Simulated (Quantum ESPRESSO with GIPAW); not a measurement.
# Chemical-shift anisotropy of ¹³C in Li₂CO₃

Li₂CO₃ (space group P6₃/mcm, No. 193). The magnetic shielding tensors come from a GIPAW calculation (PBEsol, Quantum ESPRESSO), after the atoms had been relaxed in the given cell. A straight line, fitted to 5 measured shifts of other solids with a scatter of 0.7 ppm, turns shielding into shift; the zero is tetramethylsilane. The plot shows what the C site would give in a powder that doesn't spin, from the shielding tensor alone; couplings to other nuclei are left out, and 2.0 ppm of broadening is added.

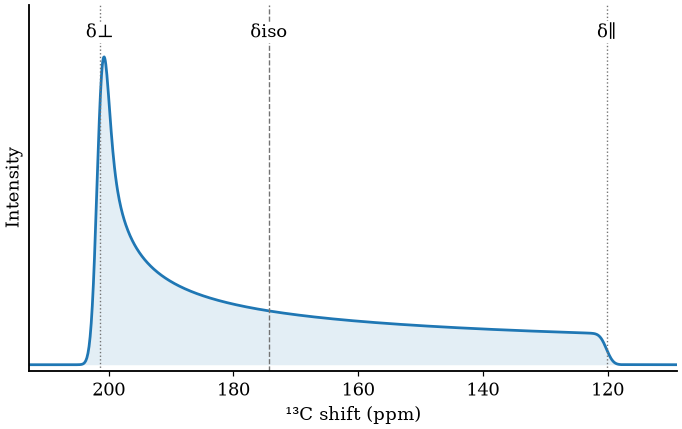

Each C atom has three O at 1.29 Å. Two of the three principal shifts coincide, so the pattern has one high edge at δ⊥ = 201.4 ppm, where the field lies across the unique axis, and runs out at δ∥ = 120.2 ppm, where it lies along it. Far more crystallites have the axis across the field than along it, which is why the edge at δ⊥ is the high one. The span is 81.2 ppm; the mean of the three, 174.3 ppm, is where the line stands under fast magic-angle spinning. The most shielded direction (δ₃₃) stands at right angles to the plane of the three O neighbours. NMR of Li₂CO₃ has been measured on another structure (C2/c).

Measured cost of this study's runs, whether or not they are used above (PBEsol, Li2CO3, 12 atoms, k-mesh 5×5×4, cutoff 55 Ry), all on 4 MPI ranks of Arm Neoverse V1, shared host:

| program | run | wall time |
| --- | --- | --- |
| Quantum ESPRESSO's pw.x | SCF | 51 s |
| Quantum ESPRESSO's gipaw.x | NMR shieldings | 6.4 min |

Each time is that of one step. Some steps read the files of earlier runs, which need not all be listed here.

[This study's Quantum ESPRESSO runs used a patched development version (8.0dev).]
